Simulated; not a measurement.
NaGdO2: single-point calculation

System: NaGdO2 (I4₁/amd, 8 atoms in the cell).
Method: DFT, PBEsol, plane waves, PAW, spin-polarised.

The structure derives from an entry of the Crystallography Open Database. Figures and captions count atoms from 1; the log counts them from 0 in places.

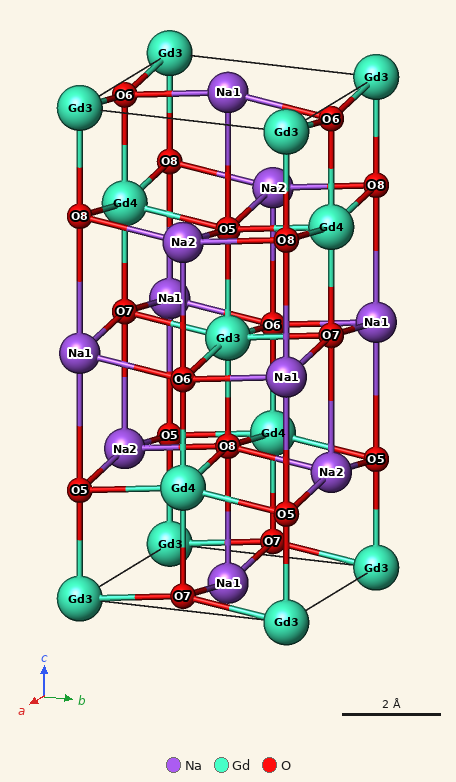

The structure as given in the input (ball-and-stick view of the cell 2 times as large as that of the calculation, set on its symmetry axes, seen slightly off an axis; atoms are numbered from 1 in the order of the input). An atom can appear more than once, as a periodic image.

### Input file
```yaml
crystal:
  lattice:
    - [-2.3131528357, 2.3131528357, 5.2255787592]
    - [2.3131528357, -2.3131528357, 5.2255787592]
    - [2.3131528357, 2.3131528357, -5.2255787592]
  atoms:
    - { symbol: Na, position: [0.5, 0.5, 0.0] }
    - { symbol: Na, position: [0.25, 0.75, 0.5] }
    - { symbol: Gd, position: [0.0, 0.0, 0.0], spin: 7.47 }
    - { symbol: Gd, position: [0.75, 0.25, 0.5], spin: 7.47 }
    - { symbol: O, position: [0.2207668465, 0.2207668465, 0.0] }
    - { symbol: O, position: [0.9707668465, 0.4707668465, 0.5] }
    - { symbol: O, position: [0.5292331535, 0.0292331535, 0.5] }
    - { symbol: O, position: [0.7792331535, 0.7792331535, 0.0] }
basis:
  ecutwfc: 420
kpoints:
  mp_grid: { grid: [6, 6, 6] }
hamiltonian:
  xc: pbesol
scf:
  occupations: { method: methfessel_paxton, width: 0.01 }
  lower_state_search: "off"
  algorithm: direct_min
output:
  forces: true
  eigenvalues: true
  stress: true
magnetization:
  spin_polarized: true
```

Launched with:
```bash
dft run input.yaml --threads 8 --pin off --max-ram 14336MiB --backend cpu --events-out ev --progress --plain --runs-dir out
```

### What the program printed
```
Engine: dft, aarch64-unknown-linux-gnu
Pseudopotentials: kind: paw
Pseudopotential: Na, paw, valence charge 9, recommended cutoff 420 eV (normal), Na.paw
Pseudopotential: Gd, paw, valence charge 18, recommended cutoff 420 eV (normal), Gd.paw
Pseudopotential: O, paw, valence charge 6, recommended cutoff 420 eV (normal), O.paw
Functional definition: PBEsol
  exchange = pbesol_x
  correlation = pbesol_c
Crystal: 8 atoms, lattice volume = 111.842 Å³
Basis set: ecut = 420 eV, 2185 PW (Γ), exchange–correlation on 90×90×90 points (8 copies of the dense FFT grid, shifted against one another)
Bands: 56, of which v1, the nominal top of the filled ones, is band 39 counted from 1 (38 counted from 0)
Symmetry: 16 space group operations
Space group: I41/amd (ITA 141), of the structure as read, at distance tolerance 4.8e-5 Å
Magnetic group: BNS 141.551 (UNI 1211), of the structure as read, at distance tolerance 4.8e-5 Å
k-points: 30 of 216
Non-local potential: Na, projectors of the file, l = 0: 3, l = 1: 2, l = 2: 1
Non-local potential: Gd, projectors of the file, l = 0: 3, l = 1: 2, l = 2: 2, l = 3: 3
Non-local potential: O, projectors of the file, l = 0: 2, l = 1: 2, l = 2: 1
PAW form: soft (Blöchl's): semilocal exchange-correlation on the pseudo side does not see the compensation charge
PAW frozen core: Na, regenerated for the run's functional, and the local potential with it (the file was generated under x = pbe(κ = 0.804, μ = 0.2195149727645171), c = pbe(β = 0.06672455060314922))
PAW frozen core: Gd, regenerated for the run's functional, and the local potential with it (the file was generated under x = pbe(κ = 0.804, μ = 0.2195149727645171), c = pbe(β = 0.06672455060314922))
PAW frozen core: O, regenerated for the run's functional, and the local potential with it (the file was generated under x = pbe(κ = 0.804, μ = 0.2195149727645171), c = pbe(β = 0.06672455060314922))
PAW one-centre angular grid: Na, 110 points (default); XC on 64 Gauss nodes
PAW one-centre angular grid: Gd, 590 points (default); XC on 64 Gauss nodes
PAW one-centre angular grid: O, 110 points (default); XC on 64 Gauss nodes
Initial density: superposition of atomic densities (chi_scale 0.1, normalization cell, long waves kept (reshape's long-wave potential 0.00 eV rms))
Starting moments: Σ|m| = 14.94 μB on 2 of 8 sites
Initial wavefunctions: pseudopotential atomic-orbital guess
Functional: x = pbesol(κ = 0.804, μ = 0.12345679012345678), c = pbesol(β = 0.046)
iter 1 solved again at ethr=7.30e-2 eV; its pass at ethr=1.00e-1 eV (dr2=5.69e1 eV) is discarded
SCF iter   1: F=—  HF=-23659.698801 eV  |F-HF|=—  |Δ(HF+E_count)|=         —  Δρ=1.97e-1 (↑1.97e-1 ↓1.21e-1)  dr2=5.57e1  dr2_m=1.66e1  M=12.584 μB ∫|m|=12.586 μB  β_m=0.14  ethr=7.30e-2  ⟨swp⟩=2.0  Hψ=15291  notcnv=0
Mixer restart at iter 1: flushing history
preconditioner: auto → Kerker (q_TF=auto, 2.569 Å⁻¹)  [metal: Δε(μ)=0.001 eV  Ē_g=14.283 eV  σ=0.010 eV  W_gap=0.07  n_scr=32 (ndim 8)  ℏωp=29.4 eV  f_vac=0.000  D(μ)=54.66/eV (n_scr^D=1554)]
spin=Collinear: Kerker preconditioning applied to the charge; magnetization (m = ρ↑ − ρ↓) channel mixes plain (no charge-response kernel on spin).
iter 2 solved again at ethr=3.00e-3 eV; its pass at ethr=7.15e-2 eV (dr2=2.34e0 eV) is discarded
SCF iter   2: F=—  HF=-23658.669647 eV  |F-HF|=—  |Δ(HF+E_count)|=    1.03e0  Δρ=1.83e-1 (↑1.60e-1 ↓1.83e-1)  dr2=2.30e0  dr2_m=2.96e1  M=14.000 μB ∫|m|=14.289 μB  β_m=0.39  ethr=3.00e-3  ⟨swp⟩=3.7  Hψ=14230  notcnv=0  defer=17
Mixer restart at iter 2: flushing history
preconditioner: auto → Resta (q_TF=auto, 2.569 Å⁻¹)  ε∞=5.0  [insulator: Δε(μ)=1.792 eV  Ē_g=14.727 eV  σ=0.010 eV  W_gap=1.00  n_scr=32 (ndim 8)  ℏωp=29.4 eV  f_vac=0.000  D(μ)=0.00/eV (n_scr^D=0)  ε∞_Penn≈5.0]
spin=Collinear: Resta preconditioning applied to the charge; magnetization (m = ρ↑ − ρ↓) channel mixes plain (no charge-response kernel on spin).
SCF iter   3: F=—  HF=-23658.018532 eV  |F-HF|=—  |Δ(HF+E_count)|=   6.51e-1  Δρ=1.20e-1 (↑1.00e-1 ↓1.20e-1)  dr2=1.70e0  dr2_m=1.19e1  M=14.000 μB ∫|m|=14.144 μB  β_m=0.66  ethr=2.95e-3  ⟨swp⟩=3.7  Hψ=7067  notcnv=0  defer=9
Mixer restart at iter 3: flushing history
SCF iter   4: F=—  HF=-23656.886572 eV  |F-HF|=—  |Δ(HF+E_count)|=    1.13e0  Δρ=5.11e-2 (↑3.95e-2 ↓5.11e-2)  dr2=1.12e0  dr2_m=1.81e0  M=14.000 μB ∫|m|=14.019 μB  β_m=1.00  ethr=2.18e-3  ⟨swp⟩=3.4  Hψ=7710  notcnv=0  defer=3
SCF iter   5: F=—  HF=-23658.292336 eV  |F-HF|=—  |Δ(HF+E_count)|=    1.41e0  Δρ=9.51e-3 (↑6.89e-3 ↓9.51e-3)  dr2=2.14e-1  dr2_m=2.48e-2  M=14.000 μB ∫|m|=14.006 μB  β_m=0.30  ethr=1.44e-3  ⟨swp⟩=4.0  Hψ=8796  notcnv=0  defer=8
Mixer restart at iter 5: flushing history
spin-set hold released at iteration 5 (site moments contracting): the magnetisation degrees of freedom join the quasi-Newton model from the next iteration; the mixer history was flushed
SCF iter   6: F=—  HF=-23660.736267 eV  |F-HF|=—  |Δ(HF+E_count)|=    2.44e0  Δρ=6.44e-3 (↑4.86e-3 ↓6.44e-3)  dr2=1.16e-1  dr2_m=8.49e-3  M=14.000 μB ∫|m|=14.006 μB  ethr=2.74e-4  ⟨swp⟩=3.3  Hψ=7166  notcnv=0  defer=6
Mixer restart at iter 6: flushing history
SCF iter   7: F=—  HF=-23663.068137 eV  |F-HF|=—  |Δ(HF+E_count)|=    2.33e0  Δρ=3.51e-3 (↑1.99e-3 ↓3.51e-3)  dr2=1.72e-2  dr2_m=3.19e-3  M=14.000 μB ∫|m|=14.007 μB  ethr=1.49e-4  ⟨swp⟩=4.3  Hψ=10249  notcnv=0  defer=1
SCF iter   8: F=—  HF=-23663.059000 eV  |F-HF|=—  |Δ(HF+E_count)|=   9.14e-3  Δρ=2.63e-4 (↑2.63e-4 ↓2.43e-4)  dr2=8.28e-5  dr2_m=7.41e-6  M=14.000 μB ∫|m|=14.013 μB  ethr=2.20e-5  ⟨swp⟩=4.2  Hψ=7892  notcnv=0  defer=14
SCF iter   9: F=—  HF=-23663.059074 eV  |F-HF|=—  |Δ(HF+E_count)|=   7.44e-5  Δρ=3.72e-5 (↑3.72e-5 ↓3.28e-5)  dr2=3.01e-6  dr2_m=1.16e-7  M=14.000 μB ∫|m|=14.013 μB  ethr=1.06e-7  ⟨swp⟩=4.9  Hψ=9517  notcnv=0  defer=7
SCF iter  10: F=—  HF=-23663.059074 eV  |F-HF|=—  |Δ(HF+E_count)|=   7.83e-7  Δρ=7.69e-6 (↑7.69e-6 ↓5.33e-6)  dr2=1.39e-7  dr2_m=5.91e-9  M=14.000 μB ∫|m|=14.013 μB  ethr=3.86e-9  ⟨swp⟩=3.5  Hψ=7379  notcnv=0  defer=1
SCF iter  11: F=—  HF=-23663.059074 eV  |F-HF|=—  |Δ(HF+E_count)|=   6.40e-8  Δρ=2.62e-6 (↑2.43e-6 ↓2.62e-6)  dr2=2.39e-8  dr2_m=3.09e-10  M=14.000 μB ∫|m|=14.013 μB  ethr=1.79e-10  ⟨swp⟩=3.8  Hψ=7271  notcnv=0
Mixer restart at iter 11: flushing history
iteration 12: the input's own smearing fills from here on; a Gaussian of 0.01 eV has filled iterations ahead of it
SCF iter  12: F=—  HF=-23663.059074 eV  |F-HF|=—  |Δ(HF+E_count)|=         —  Δρ=6.15e-7 (↑6.15e-7 ↓4.10e-7)  dr2=7.53e-10  dr2_m=2.85e-11  M=14.000 μB ∫|m|=14.013 μB  β_m=0.30  ethr=3.07e-11  ⟨swp⟩=3.0  Hψ=6143  notcnv=0
SCF iter  13: F=-23663.059074 eV  HF=-23663.059074 eV  |F-HF|=2.11e-10  |Δ(HF+E_count)|=  1.86e-10  S|Δr|=    0.00e0  Δρ=3.09e-7 (↑3.09e-7 ↓2.19e-7)  dr2=1.99e-10  dr2_m=1.06e-11  M=14.000 μB ∫|m|=14.013 μB  ethr=1.50e-12 (applied; sched 1.00e-12)  ⟨swp⟩=4.2  Hψ=9128  notcnv=0
SCF 1 converged in 13 iterations: F = -23663.059074 eV  dr2 = 1.99e-10
  greatest PAW one-centre occupation: 0.999 electrons in one spin orbital (limit 2), on the Na atom at site 1 (counted from 0), in its partial waves of l = 0
```

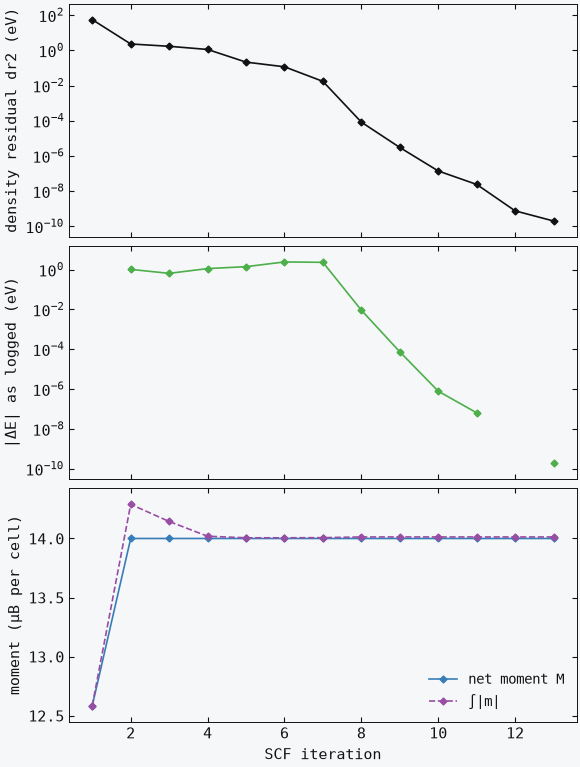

Convergence of the self-consistent field: density residual dr2, size of the energy change and magnetic moment against the SCF iteration. The residual falls at every step. The net moment goes from 12.6 to 14.0 μB per cell.

```
this state was not tested for a lower state beside it, because cold or Methfessel-Paxton smearing, or corrected tetrahedra, fill the levels in a way that the test cannot read (fill_not_monotonic; see scf.lower_state_search)
SCF converged after 13 iterations
Magnetization: 14.0000 μB (46.0000 up, 32.0000 down)
Absolute magnetization: 14.0141 μB (∫|ρ↑−ρ↓|, with the PAW one-centre terms)
Spin contamination: 0.0145 ħ² per cell (⟨S²⟩ above its minimum at these occupations)
Per-site moments (μB) at R_I (Å): [(0.0007035411030009123, 0.9624623656233596), (0.0007035411030007195, 0.9624623656233596), (6.78653017103427, 0.9517484986399226), (6.78653017103427, 0.9517484986399227), (0.006617031554376111, 0.9517484986399227), (0.006617031554377544, 0.9517484986399227), (0.006617031554376485, 0.9517484986399227), (0.006617031554376632, 0.9517484986399226)]
Free energy (F): -23663.059074 eV
Harris-Foulkes:  -23663.059074 eV  (|F-HF|=2.11e-10)
Internal energy: -23663.059074 eV  (E = F + TS)
E sigma→0 (E₀):  -23663.059074 eV
Fermi energy:    10.563570 eV
Step filling:    the computed levels leave a gap of 3.1478 eV = 314.8 smearing widths at the electron count; against every level under it full and every level over it empty, smearing changes F+E_penalty+E_count by +0.00e0 meV and its σ→0 estimate by +0.00e0 meV
--- Per-component energies (eV) ---
  E_band       = -343.664947
  E_kinetic    = 1754.720302
  E_local      = -7451.499741  (includes V_loc(G=0)·N_el)
  E_nonlocal   = 1008.383410
  E_hartree    = 2881.134367
  E_xc         = -837.926726
  E_vxc        = -986.536464  (∫ρ·V_xc dr)
  E_paw        = -13809.155165  (= ΣΔE_a)
  E_vpaw       = -431.010169  (= ΣTr[D̂ρ^β])
  E_aug_tail   = 0.009724  (compensation charges beyond the density's cutoff)
  E_ewald      = -7210.298125
  E_core_change = 1.572881  (= ΣΔE_core)
  E_smearing   = -0.000000  (= −TS)
  E_closure    = -0.000000  (closes the sum)
  Σ components = -23663.059074   (vs F -23663.059074, Δ=0.00e0)
--- Forces (eV/Å), atoms counted from 1 ---
  atom   1  Na     0.00000000    -0.00000000     0.00000000
  atom   2  Na     0.00000000    -0.00000000     0.00000000
  atom   3  Gd     0.00000000    -0.00000000     0.00000000
  atom   4  Gd     0.00000000    -0.00000000     0.00000000
  atom   5  O      0.00000000    -0.00000000     0.00023319
  atom   6  O      0.00000000     0.00000000     0.00023319
  atom   7  O      0.00000000     0.00000000    -0.00023319
  atom   8  O      0.00000000     0.00000000    -0.00023319
  max |Σ_I F_I| component: 1.08e-19 eV/Å
--- Stress (GPa, compression-positive) ---
       -0.005179       0.000000       0.000000
        0.000000      -0.005179       0.000000
        0.000000      -0.000000      -0.009888
  P = ⅓ Tr σ = -0.0067 GPa (-0.067 kbar)
--- Band table (eV; the first three rows and the last of 60) ---
  k-point 0 ↑: bands = ["-40.5037", "-40.4999", "-33.4396", "-33.3596", "-12.6873", "-12.6369", "-12.6096", "-12.6096", "-12.6036", "-12.6036", "-11.6854", "-11.0865", "-11.0865", "-10.9062", "-10.9062", "-10.8708", "-7.3019", "-7.1247", "-6.6704", "-6.3785", "6.1759", "6.5380", "6.5380", "6.6350", "6.6780", "6.6780", "6.7054", "6.7923", "6.7923", "6.9669", "7.0504", "7.0504", "7.0866", "7.1778", "7.2866", "7.3508", "7.3508", "7.3635", "7.4087", "7.4087", "7.6450", "8.4145", "8.4145", "8.8370", "8.9897", "8.9897", "12.2386", "12.4380", "14.3218", "14.3218", "14.5889", "14.8849", "14.8849", "16.2761", "17.2287", "17.2314"]
  k-point 1 ↑: bands = ["-40.5034", "-40.5001", "-33.4335", "-33.3641", "-12.6801", "-12.6548", "-12.6289", "-12.6119", "-12.6104", "-12.6019", "-11.7158", "-11.3134", "-11.1951", "-11.0605", "-10.8918", "-10.7516", "-7.0060", "-6.8737", "-6.4547", "-6.2010", "6.0379", "6.3101", "6.4441", "6.5214", "6.5697", "6.5876", "6.6571", "6.7735", "6.8340", "6.8878", "6.9578", "7.0443", "7.0935", "7.1681", "7.1782", "7.2353", "7.2777", "7.2794", "7.2960", "7.5343", "7.6978", "8.0229", "8.2344", "8.4525", "8.5504", "8.8452", "13.0261", "13.1677", "14.1862", "14.4075", "14.7516", "14.8423", "15.1286", "16.8689", "17.2929", "17.8164"]
  k-point 2 ↑: bands = ["-40.5026", "-40.5007", "-33.4172", "-33.3771", "-12.6983", "-12.6952", "-12.6537", "-12.6446", "-12.6344", "-12.6209", "-11.7525", "-11.5773", "-11.3332", "-11.2754", "-10.8391", "-10.7095", "-6.4566", "-6.3981", "-6.0104", "-5.8619", "5.6475", "5.6706", "6.1044", "6.1963", "6.1997", "6.3042", "6.6872", "6.7190", "6.7406", "6.7863", "6.9638", "7.0335", "7.1176", "7.1540", "7.1578", "7.1722", "7.1951", "7.2048", "7.3056", "7.3410", "7.5688", "7.6376", "7.7453", "8.0822", "8.2121", "8.5794", "14.3991", "14.4257", "14.4516", "14.6114", "14.9768", "15.3704", "15.9146", "16.3296", "18.1899", "18.2380"]
  k-point 29 ↓: bands = ["-40.5013", "-40.5013", "-30.3901", "-30.3901", "-12.6552", "-12.6552", "-12.6149", "-12.6149", "-12.5875", "-12.5875", "-9.5704", "-9.5704", "-9.0726", "-9.0726", "-8.6997", "-8.6997", "-7.0542", "-7.0542", "-6.1522", "-6.1522", "6.5239", "6.5239", "7.1114", "7.1114", "7.5419", "7.5419", "7.6127", "7.6127", "7.8226", "7.8226", "8.2455", "8.2455", "12.1893", "12.1893", "12.2097", "12.2097", "12.3366", "12.3366", "12.3541", "12.3541", "12.5050", "12.5050", "12.6674", "12.6674", "12.7613", "12.7613", "13.8747", "13.8747", "14.1142", "14.1142", "14.3276", "14.3276", "17.5560", "17.5560", "17.6565", "17.6565"]
```

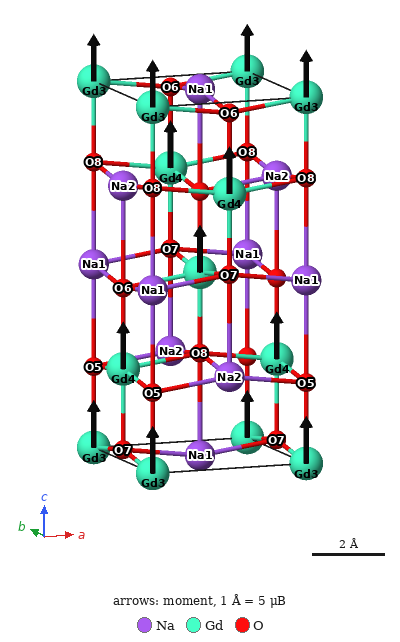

Magnetic moments of the sites as black arrows (ball-and-stick view of the cell 2 times as large as that of the calculation, set on its symmetry axes, seen slightly off an axis; atoms are numbered from 1 in the order of the input); small moments hardly show. The run is collinear, so the axis drawn is arbitrary. Site moments: Gd3, Gd4 (6.79 μB). They are counted near the atoms and needn't add up to the moment of the cell.

### Results in brief

- outcome: converged
- space group (tolerance 0.01 Å): I4₁/amd (141)
- electrons treated: 78
- free energy: −23663.0591 eV
- Fermi energy: 10.564 eV
- gap on the k-point mesh: 3.15 eV
- net moment of the cell: 14.00 μB
- integrated absolute moment: 14.01 μB
- pressure: −0.01 GPa
- largest force (length of the vector): under 0.001 eV/Å
- hardware: 8 threads of Arm Neoverse V1, 24 GiB of memory available, shared host
- wall time: 18 s (CPU time 2.4 min)
- peak memory: 1.4 GiB

### Remarks

Settings chosen away from the usual ones: scf.algorithm set to direct_min; scf.occupations.method set to methfessel_paxton (from gaussian); scf.occupations.width set to 0.01 (from 0.02). Warnings of the run: the state was not tested for a lower one. Semilocal DFT without U tends to delocalise the f electrons of such compounds and to underestimate the gap.
